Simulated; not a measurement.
**RbScS2 (R-3m): refractive index against wavelength**

The refractive index of RbScS2 (R-3m) along x below the direct gap (2.48 eV on the mesh) is read from one computed spectrum, n = √(Re ε). x, y and z are the Cartesian axes of the input cell.

Cell: a, b, c = 7.869, 7.869, 7.869 Å (primitive vectors), 4 atoms.

Method: PBE, independent particles, k-mesh 10×10×10 with interpolation inside its cells, Gaussian parameter 0.15 eV.

Launch of the response step: `dft run input.yaml --threads 4 --pin off --max-ram 8192MiB --backend cpu --events-out ev --progress --plain --runs-dir out`. The run took 32 s, on 4 threads of Intel(R) Xeon(R) Platinum 8488C (Sapphire Rapids), on a shared host.

| wavelength (nm) | photon energy E (eV) | n |
| --- | --- | --- |
| 3000 | 0.413 | 2.5932 |
| 2000 | 0.620 | 2.6068 |
| 1550 | 0.800 | 2.6237 |
| 1310 | 0.946 | 2.6414 |
| 1064 | 1.165 | 2.6755 |
| 850 | 1.459 | 2.7400 |
| 700 | 1.771 | ? |

In the single-oscillator model n² − 1 = E₀E_d/(E₀² − E²), so 1/(n² − 1) = E₀/E_d − E²/(E₀E_d) is linear in E².

Working, on the rows shown:

| x = E² (eV²) | y = 1/(n² − 1) |
| --- | --- |
| 0.170801 | 0.174682 |
| 0.384302 | 0.17255 |
| 0.639837 | 0.169958 |
| 0.895757 | 0.167308 |
| 1.35784 | 0.162382 |
| 2.12762 | 0.153666 |

Means: x̄ = 0.92936, ȳ = 0.16676. Σ(x − x̄)(y − ȳ) = -0.02768, Σ(x − x̄)² = 2.577. Slope = -0.02768 / 2.577 = -0.01074; intercept = ȳ − slope · x̄ = 0.17674. Turned back into n, the line misses the rows shown by at most 0.0017.

Question: Predict the last column of the withheld row from the fit.

Answer: At x = 3.1372 the line gives y = 0.14305, that is 2.8268. The run gave 2.8447, so the extrapolation is off by 0.018, 7 % of the range in the table. Beyond its data the fit drifts from the curve.

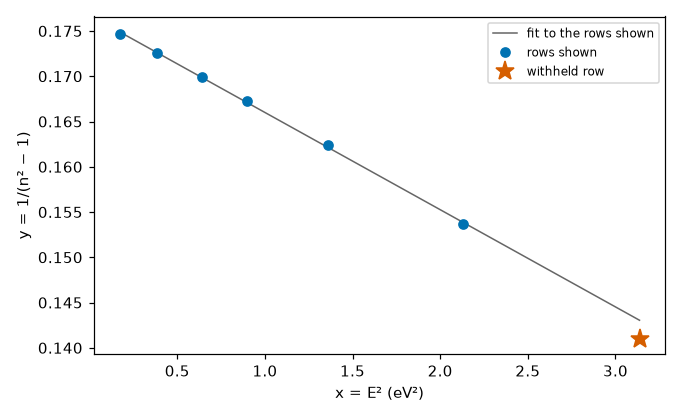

Refitted with all rows, the slope is -0.01131 and the intercept 0.17716. These give E₀ = √(intercept/−slope) = 3.96 eV and E_d = E₀/intercept = 22.3 eV; E₀ is 1.6 times the direct gap. The electronic limit at long wavelengths, without lattice vibrations, is n = √(1 + 1/intercept) = 2.578. Excitons are left out and so are local fields; PBE gaps are as a rule too small. Spin-orbit coupling is left out.
